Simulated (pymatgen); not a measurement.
# MnH₂O₂ seen with X-rays and with neutrons

MnH₂O₂ in the triclinic space group P1, with a = 3.370 Å, b = 3.375 Å, c = 5.005 Å, α = 82.4°, β = 87.9° and γ = 60.1° (computed by DFT). Both patterns were computed from this one structure by kinematic theory, for X-rays of 0.5 Å and neutrons of 1.1545 Å (nuclear scattering alone). The axis d doesn’t depend on the wavelength, so lines of the same planes stand at the same place.

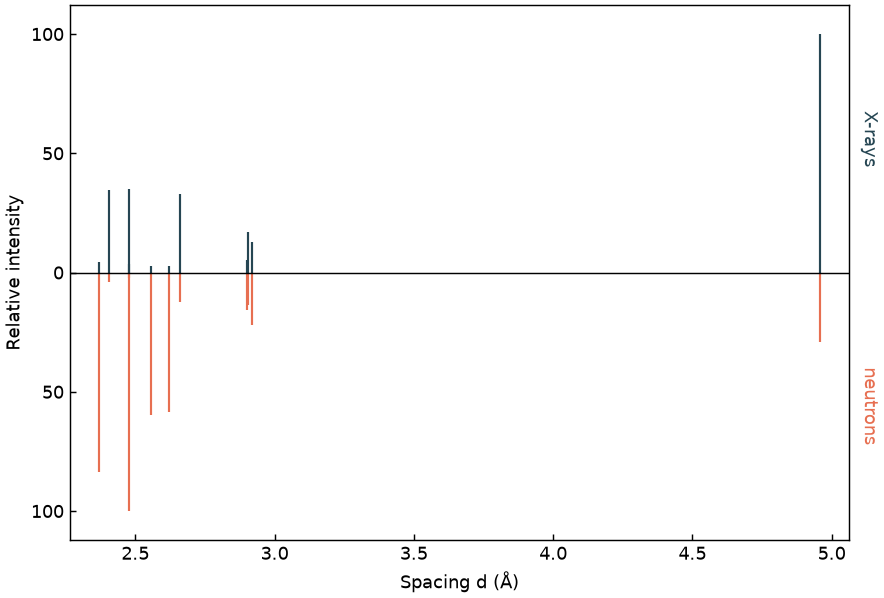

In the range that both cover, (001) (d = 4.958 Å) is the strongest line with X-rays and (002) (d = 2.479 Å) with neutrons. (002) goes from 3 % with X-rays to 100 % with neutrons. (001) goes from 100 % with X-rays to 29 % with neutrons. X-rays scatter from electrons, so Mn with 25 of them outweighs H with 1, and the atoms' scattering falls off towards small d. Neutrons scatter from nuclei, without such a fall-off, and with scattering lengths that have nothing to do with the number of electrons: −3.7 fm for Mn, 5.8 fm for O and −3.7 fm for H. The negative sign of Mn and H means a phase opposite to that of the other nuclei. Both patterns are scaled to their strongest line in the range shown; lines under about 2 % are missing. Whether MnH₂O₂ takes this structure at room conditions isn't tested here.

Measured cost of the runs behind these results (pymatgen, MnH2O2), all on 1 thread of Arm Neoverse N1, shared host:

| run | wall time |
| --- | --- |
| X-ray powder pattern | 2.7 s |
| neutron powder pattern | 2.9 s |
